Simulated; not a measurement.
**Co: single-point calculation**

- system: Co (P1, 4 atoms in the cell)
- method: DFT, PBE, plane waves, PAW, spin-polarised

The structure derives from an entry of the Crystallography Open Database. Figures and captions count atoms from 1; the log counts them from 0 in places.

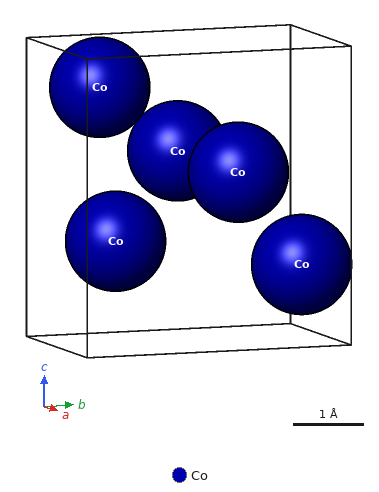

*The input geometry (spheres-only view of the cell of the calculation, seen slightly off an axis; bonded neighbours outside the cell are drawn too). An atom can appear more than once, as a periodic image.*

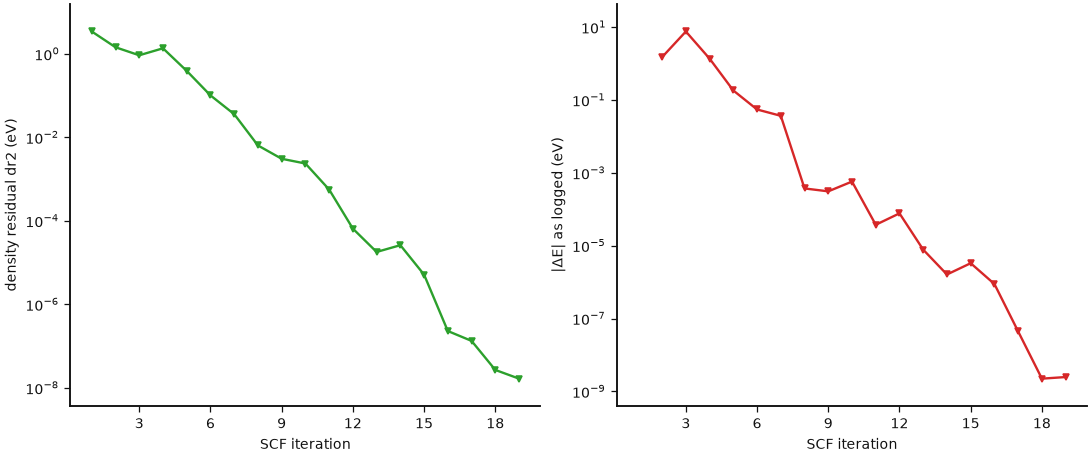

*Convergence of the self-consistent field: density residual dr2 and size of the energy change against the SCF iteration.*

The residual falls almost steadily, with no more than small rises.

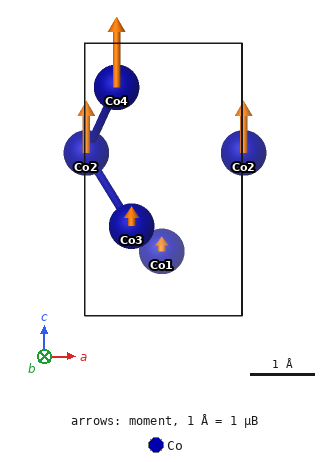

*Magnetic moments of the sites as orange arrows (ball-and-stick view of the cell of the calculation, along the b axis; bonded neighbours outside the cell are drawn too; atoms are numbered from 1 in the order of the input); small moments hardly show. The run is collinear, so the axis drawn is arbitrary.*

Site moments: Co4 (1.12 μB); Co2 (0.83 μB); Co3 (0.32 μB); Co1 (0.24 μB). They are counted near the atoms and needn't add up to the moment of the cell.

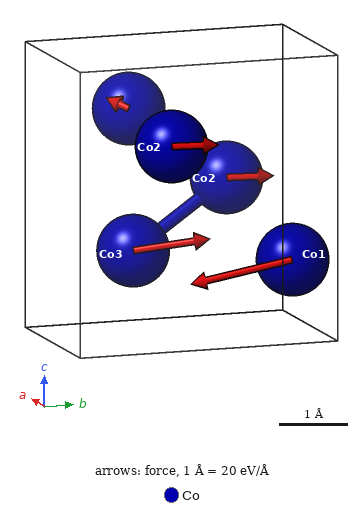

*Forces on the atoms as red arrows (ball-and-stick view of the cell of the calculation, seen at an oblique angle; bonded neighbours outside the cell are drawn too; atoms are numbered from 1 in the order of the input).*

The largest act on Co1 (31.28 eV/Å); Co3 (23.39 eV/Å); Co2 (14.32 eV/Å). The geometry is not a stationary point of this energy.

The input and output of the run follow.

Input file:
```yaml
crystal:
  lattice:
    - [-2.4922474725, 0.0, 0.0]
    - [0.0, 0.0, -4.0333870802]
    - [0.0, -4.3166992474, 0.0]
  atoms:
    - { symbol: Co, position: [0.4899516859, 0.9296125973, 0.2359609834], spin: 1.84 }
    - { symbol: Co, position: [0.0100483141, 0.5703874027, 0.59737235], spin: 1.84 }
    - { symbol: Co, position: [0.2978855624, 0.2689208502, 0.3284033599], spin: 1.84 }
    - { symbol: Co, position: [0.2021144376, 0.2310791498, 0.8382633067], spin: 1.84 }
basis:
  ecutwfc: 420
  xc_grid: 1
kpoints:
  mp_grid: { grid: [14, 8, 8] }
hamiltonian:
  xc: pbe
scf:
  occupations: { method: gaussian, width: 0.15 }
output:
  forces: true
  eigenvalues: true
  stress: true
magnetization:
  spin_polarized: true
```

Launch command:
```bash
dft run input.yaml --threads 2 --pin off --max-ram 5120MiB --backend cpu --events-out ev --progress --plain --runs-dir out
```

Log:
```
Engine: dft, x86_64-unknown-linux-gnu
Pseudopotentials: kind: paw
Pseudopotential: Co, paw, valence charge 17, recommended cutoff 420 eV (normal), Co.paw
Functional definition: PBE
  parameter kappa = 0.804
  parameter beta = 0.06672455060314922
  exchange = pbe_x(kappa = kappa, mu = beta*pi^2/3)
  correlation = pbe_c(beta = beta)
Crystal: 4 atoms, lattice volume = 43.392 Å³
Basis set: ecut = 420 eV, 831 PW (Γ)
Bands: 46, of which v1, the nominal top of the filled ones, is band 34 counted from 1 (33 counted from 0)
Symmetry: 1 space group operations
Space group: P1 (ITA 1), of the structure as read, at distance tolerance 3.5e-5 Å
Magnetic group: BNS 1.1 (UNI 1), of the structure as read, at distance tolerance 3.5e-5 Å
k-points: 452 of 896 (time reversal used)
Non-local potential: Co, projectors of the file, l = 0: 3, l = 1: 2, l = 2: 3, l = 3: 1
PAW form: soft (Blöchl's): semilocal exchange-correlation on the pseudo side does not see the compensation charge
PAW one-centre angular grid: Co, 590 points (default); XC on 64 Gauss nodes
Initial density: superposition of atomic densities (chi_scale 0.1, normalization cell)
Starting moments: Σ|m| = 7.36 μB on 4 of 4 sites
Initial wavefunctions: pseudopotential atomic-orbital guess
Functional: x = pbe(κ = 0.804, μ = 0.2195149727645171), c = pbe(β = 0.06672455060314922)
SCF iter   1: F=—  HF=-20481.446950 eV  |F-HF|=—  |Δ(HF+E_count)|=         —  Δρ=1.84e-1 (↑1.84e-1 ↓1.14e-1)  dr2=3.46e0  dr2_m=8.07e0  M=3.164 μB ∫|m|=3.248 μB  β_m=0.30  ethr=3.10e-3  ⟨swp⟩=5.4  Hψ=169745  notcnv=0  defer=492
Mixer restart at iter 1: flushing history
preconditioner: auto → Kerker (q_TF=auto, 2.940 Å⁻¹)  [metal: Δε(μ)=0.000 eV  Ē_g=9.419 eV  σ=0.150 eV  W_gap=0.00  n_scr=16 (ndim 8)  ℏωp=33.8 eV  f_vac=0.000  D(μ)=5.39/eV (n_scr^D=74)]
spin=Collinear: Kerker preconditioning applied to the charge; magnetization (m = ρ↑ − ρ↓) channel mixes plain (no charge-response kernel on spin).
SCF iter   2: F=—  HF=-20482.967849 eV  |F-HF|=—  |Δ(HF+E_count)|=    1.52e0  Δρ=1.06e-1 (↑8.71e-2 ↓1.06e-1)  dr2=1.45e0  dr2_m=3.38e0  M=3.407 μB ∫|m|=3.499 μB  β_m=0.51  ethr=3.10e-3  ⟨swp⟩=2.0  Hψ=55482  notcnv=0  defer=3711
SCF iter   3: F=—  HF=-20490.634909 eV  |F-HF|=—  |Δ(HF+E_count)|=    7.67e0  Δρ=4.60e-2 (↑3.20e-2 ↓4.60e-2)  dr2=9.32e-1  dr2_m=5.11e-1  M=3.217 μB ∫|m|=3.349 μB  β_m=0.63  ethr=2.13e-3  ⟨swp⟩=3.0  Hψ=70685  notcnv=0  defer=3711
SCF iter   4: F=—  HF=-20492.011145 eV  |F-HF|=—  |Δ(HF+E_count)|=    1.38e0  Δρ=2.98e-2 (↑2.98e-2 ↓2.26e-2)  dr2=1.37e0  dr2_m=1.12e-2  M=3.250 μB ∫|m|=3.414 μB  β_m=0.68  ethr=1.37e-3  ⟨swp⟩=3.0  Hψ=84228  notcnv=0  defer=3560
SCF iter   5: F=—  HF=-20491.827570 eV  |F-HF|=—  |Δ(HF+E_count)|=   1.84e-1  Δρ=2.20e-2 (↑1.75e-2 ↓2.20e-2)  dr2=3.94e-1  dr2_m=2.18e-2  M=2.953 μB ∫|m|=3.128 μB  β_m=0.60  ethr=1.37e-3  ⟨swp⟩=2.2  Hψ=64596  notcnv=0  defer=3549
SCF iter   6: F=—  HF=-20491.772147 eV  |F-HF|=—  |Δ(HF+E_count)|=   5.54e-2  Δρ=1.76e-2 (↑1.76e-2 ↓9.02e-3)  dr2=1.02e-1  dr2_m=2.87e-2  M=2.828 μB ∫|m|=3.005 μB  β_m=0.80  ethr=5.80e-4  ⟨swp⟩=2.1  Hψ=67852  notcnv=0  defer=3358
SCF iter   7: F=—  HF=-20491.809255 eV  |F-HF|=—  |Δ(HF+E_count)|=   3.71e-2  Δρ=6.18e-3 (↑6.18e-3 ↓5.90e-3)  dr2=3.62e-2  dr2_m=4.70e-3  M=2.710 μB ∫|m|=2.881 μB  β_m=0.76  ethr=1.50e-4  ⟨swp⟩=2.0  Hψ=79588  notcnv=0  defer=3355
SCF iter   8: F=—  HF=-20491.809631 eV  |F-HF|=—  |Δ(HF+E_count)|=   3.76e-4  Δρ=2.70e-3 (↑2.64e-3 ↓2.70e-3)  dr2=6.45e-3  dr2_m=6.46e-4  M=2.716 μB ∫|m|=2.884 μB  β_m=0.73  ethr=5.32e-5  ⟨swp⟩=2.0  Hψ=60707  notcnv=0  defer=3350
SCF iter   9: F=—  HF=-20491.809944 eV  |F-HF|=—  |Δ(HF+E_count)|=   3.13e-4  Δρ=1.93e-3 (↑1.76e-3 ↓1.93e-3)  dr2=3.09e-3  dr2_m=4.71e-5  M=2.713 μB ∫|m|=2.879 μB  β_m=0.81  ethr=9.49e-6  ⟨swp⟩=2.0  Hψ=58044  notcnv=0  defer=3350
SCF iter  10: F=—  HF=-20491.810524 eV  |F-HF|=—  |Δ(HF+E_count)|=   5.81e-4  Δρ=1.62e-3 (↑1.24e-3 ↓1.62e-3)  dr2=2.38e-3  dr2_m=3.72e-5  M=2.716 μB ∫|m|=2.882 μB  β_m=0.91  ethr=4.55e-6  ⟨swp⟩=1.0  Hψ=42024  notcnv=0  defer=3350
SCF iter  11: F=—  HF=-20491.810486 eV  |F-HF|=—  |Δ(HF+E_count)|=   3.78e-5  Δρ=8.46e-4 (↑6.51e-4 ↓8.46e-4)  dr2=5.66e-4  dr2_m=1.37e-5  M=2.714 μB ∫|m|=2.879 μB  β_m=0.67  ethr=3.51e-6  ⟨swp⟩=2.1  Hψ=54306  notcnv=0  defer=3350
SCF iter  12: F=—  HF=-20491.810408 eV  |F-HF|=—  |Δ(HF+E_count)|=   7.78e-5  Δρ=3.13e-4 (↑3.13e-4 ↓1.95e-4)  dr2=6.55e-5  dr2_m=4.88e-6  M=2.712 μB ∫|m|=2.878 μB  β_m=0.84  ethr=8.33e-7  ⟨swp⟩=2.1  Hψ=57795  notcnv=0  defer=3290
SCF iter  13: F=—  HF=-20491.810416 eV  |F-HF|=—  |Δ(HF+E_count)|=   7.83e-6  Δρ=1.48e-4 (↑1.48e-4 ↓1.45e-4)  dr2=1.81e-5  dr2_m=9.63e-7  M=2.711 μB ∫|m|=2.877 μB  β_m=0.90  ethr=9.63e-8  ⟨swp⟩=2.0  Hψ=58822  notcnv=0  defer=3281
SCF iter  14: F=—  HF=-20491.810418 eV  |F-HF|=—  |Δ(HF+E_count)|=   1.63e-6  Δρ=2.43e-4 (↑2.43e-4 ↓1.06e-4)  dr2=2.63e-5  dr2_m=5.10e-6  M=2.708 μB ∫|m|=2.874 μB  β_m=0.69  ethr=2.66e-8  ⟨swp⟩=2.0  Hψ=73302  notcnv=0  defer=3281
SCF iter  15: F=—  HF=-20491.810415 eV  |F-HF|=—  |Δ(HF+E_count)|=   3.33e-6  Δρ=1.02e-4 (↑1.02e-4 ↓4.96e-5)  dr2=5.17e-6  dr2_m=6.60e-7  M=2.709 μB ∫|m|=2.874 μB  β_m=0.84  ethr=2.66e-8  ⟨swp⟩=1.4  Hψ=45708  notcnv=0  defer=3276
SCF iter  16: F=—  HF=-20491.810414 eV  |F-HF|=—  |Δ(HF+E_count)|=   8.92e-7  Δρ=2.73e-5 (↑2.73e-5 ↓1.71e-5)  dr2=2.31e-7  dr2_m=1.30e-7  M=2.709 μB ∫|m|=2.875 μB  β_m=0.92  ethr=7.60e-9  ⟨swp⟩=2.4  Hψ=58224  notcnv=0  defer=3270
SCF iter  17: F=—  HF=-20491.810414 eV  |F-HF|=—  |Δ(HF+E_count)|=   4.45e-8  Δρ=1.37e-5 (↑1.05e-5 ↓1.37e-5)  dr2=1.34e-7  dr2_m=1.16e-8  M=2.709 μB ∫|m|=2.875 μB  β_m=0.86  ethr=3.40e-10  ⟨swp⟩=2.0  Hψ=62582  notcnv=0  defer=3270
SCF iter  18: F=—  HF=-20491.810414 eV  |F-HF|=—  |Δ(HF+E_count)|=   2.25e-9  Δρ=5.89e-6 (↑5.04e-6 ↓5.89e-6)  dr2=2.70e-8  dr2_m=4.95e-9  M=2.709 μB ∫|m|=2.875 μB  β_m=0.93  ethr=1.97e-10  ⟨swp⟩=2.1  Hψ=57633  notcnv=0  defer=3270
SCF iter  19: F=-20491.810414 eV  HF=-20491.810414 eV  |F-HF|=1.39e-8  |Δ(HF+E_count)|=   2.49e-9  Δρ=4.68e-6 (↑3.56e-6 ↓4.68e-6)  dr2=1.67e-8  dr2_m=2.42e-9  M=2.709 μB ∫|m|=2.874 μB  ethr=3.97e-11  ⟨swp⟩=8.2  Hψ=171522  notcnv=0
SCF 1 converged in 19 iterations: F = -20491.810414 eV  dr2 = 1.67e-8
  greatest PAW one-centre occupation: 1.007 electrons in one spin orbital (limit 2), on the Co atom at site 2 (counted from 0), in its partial waves of l = 1
SCF converged after 19 iterations
Magnetization: 2.7089 μB (35.3545 up, 32.6455 down)
Absolute magnetization: 2.8777 μB (∫|ρ↑−ρ↓|, with the PAW one-centre terms)
Spin contamination: 0.0730 ħ² per cell (⟨S²⟩ above its minimum at these occupations)
Per-site moments (μB) at R_I (Å): [(0.23874012848443696, 0.620305824632384), (0.8307203253404147, 0.7359845765206827), (0.32166690070803994, 0.620305824632384), (1.1227286688932483, 0.7359845765206827)]
Free energy (F): -20491.810414 eV
Harris-Foulkes:  -20491.810414 eV  (|F-HF|=1.39e-8)
Internal energy: -20491.736344 eV  (E = F + TS)
E sigma→0 (E₀):  -20491.773379 eV
Entropy (-TS):   -0.074069 eV (-18.517 meV/atom)
Fermi energy:    18.961625 eV
--- Per-component energies (eV) ---
  E_band       = -1026.429798
  E_kinetic    = 1847.823743
  E_local      = -13428.117261  (includes V_loc(G=0)·N_el)
  E_nonlocal   = 1879.502614
  E_hartree    = 5770.305411
  E_xc         = -639.980835
  E_vxc        = -826.387110  (∫ρ·V_xc dr)
  E_paw        = -6106.868469  (= ΣΔE_a)
  E_vpaw       = -2039.867174  (= ΣTr[D̂ρ^β])
  E_aug_tail   = 0.000309  (compensation charges beyond the density's cutoff)
  E_ewald      = -9814.401857
  E_smearing   = -0.074069  (= −TS)
  E_closure    = -0.000000  (closes the sum)
  Σ components = -20491.810414   (vs F -20491.810414, Δ=0.00e0)
--- Forces (eV/Å), atoms counted from 1 ---
  atom   1  Co    -9.70143988     7.48887520    28.77632440
  atom   2  Co     5.65591812    -0.74854726   -13.13632134
  atom   3  Co     5.04558876    -3.05552917   -22.63130741
  atom   4  Co    -1.00005723    -3.68479630     6.99114722
  max |Σ_I F_I| component: 1.57e-4 eV/Å
--- Stress (GPa, compression-positive) ---
       44.891132     -12.340100     -74.719040
      -12.340099      97.675195      28.862009
      -74.719043      28.862010     199.885887
  P = ⅓ Tr σ = 114.1507 GPa (1141.507 kbar)
--- Band table (eV; the first three rows and the last of 904) ---
  k-point 0 ↑: bands = ["-78.6042", "-77.2964", "-76.9003", "-76.8152", "-45.1242", "-41.8011", "-41.0995", "-40.8708", "-40.5285", "-40.2045", "-40.0623", "-39.9981", "-39.9501", "-39.8362", "-39.7269", "-39.3685", "9.6303", "11.5262", "11.8577", "11.9956", "13.4940", "14.1099", "14.3089", "14.5517", "15.2088", "15.7190", "16.1480", "16.7279", "16.9726", "17.3230", "17.6864", "17.8794", "17.9932", "18.4022", "18.5146", "18.9298", "19.3552", "19.6806", "22.1003", "22.2999", "22.9889", "27.4563", "29.3974", "32.3208", "33.2179", "36.5326"]
  k-point 1 ↑: bands = ["-78.6037", "-77.2976", "-76.8999", "-76.8153", "-45.1239", "-41.7916", "-41.1070", "-40.8703", "-40.5270", "-40.2045", "-40.0663", "-39.9972", "-39.9444", "-39.8362", "-39.7347", "-39.3691", "9.7649", "11.5396", "11.9130", "11.9985", "13.4510", "14.1027", "14.2642", "14.5250", "15.1646", "15.7273", "16.1370", "16.7239", "16.8610", "17.3334", "17.5950", "17.8781", "17.9921", "18.3849", "18.4883", "18.9250", "19.0580", "19.6103", "21.8965", "22.6750", "23.7920", "27.1155", "28.7860", "33.2028", "33.8277", "36.5963"]
  k-point 2 ↑: bands = ["-78.6025", "-77.3003", "-76.8986", "-76.8151", "-45.1231", "-41.7678", "-41.1256", "-40.8693", "-40.5236", "-40.2045", "-40.0765", "-39.9957", "-39.9265", "-39.8363", "-39.7562", "-39.3698", "10.1510", "11.5761", "11.9922", "12.0682", "13.2516", "14.0396", "14.1946", "14.4274", "15.0916", "15.6128", "16.1407", "16.6799", "16.7759", "17.2286", "17.5375", "17.8694", "17.9609", "18.2310", "18.4408", "18.7647", "18.9174", "19.4011", "22.0950", "22.9844", "25.3535", "26.4777", "27.9577", "34.8927", "35.3211", "36.7581"]
  k-point 451 ↓: bands = ["-78.1519", "-76.4947", "-76.0950", "-75.4611", "-44.8060", "-40.7117", "-40.6162", "-40.4415", "-39.8575", "-39.4802", "-39.3948", "-39.1601", "-38.9503", "-38.7668", "-38.6530", "-38.5622", "11.8933", "12.2836", "12.3840", "13.6838", "14.1428", "14.6428", "14.9892", "15.5326", "15.7357", "16.8794", "17.2863", "17.5370", "17.8529", "18.0385", "18.5685", "18.6428", "19.3593", "19.5490", "19.7944", "20.0905", "21.9975", "22.3190", "23.2215", "23.9597", "24.2606", "24.6317", "25.3724", "25.8148", "36.5747", "37.4756"]
```

Key numbers:

```csv
quantity,value
outcome,converged
space group (tolerance 0.01 Å),P1 (1)
electrons treated,68
free energy,−20491.8104 eV
Fermi energy,18.962 eV
gap on the k-point mesh,none (metallic)
net moment of the cell,2.71 μB
integrated absolute moment,2.88 μB
pressure,114.15 GPa
largest force (length of the vector),31.277 eV/Å
hardware,"2 threads of Intel Xeon (Granite Rapids), 32 GiB of memory available, shared host"
wall time,1.7 min (CPU time 3.2 min)
peak memory,1.5 GiB
```

Remarks:

Settings chosen away from the usual ones: basis.xc_grid set to 1.
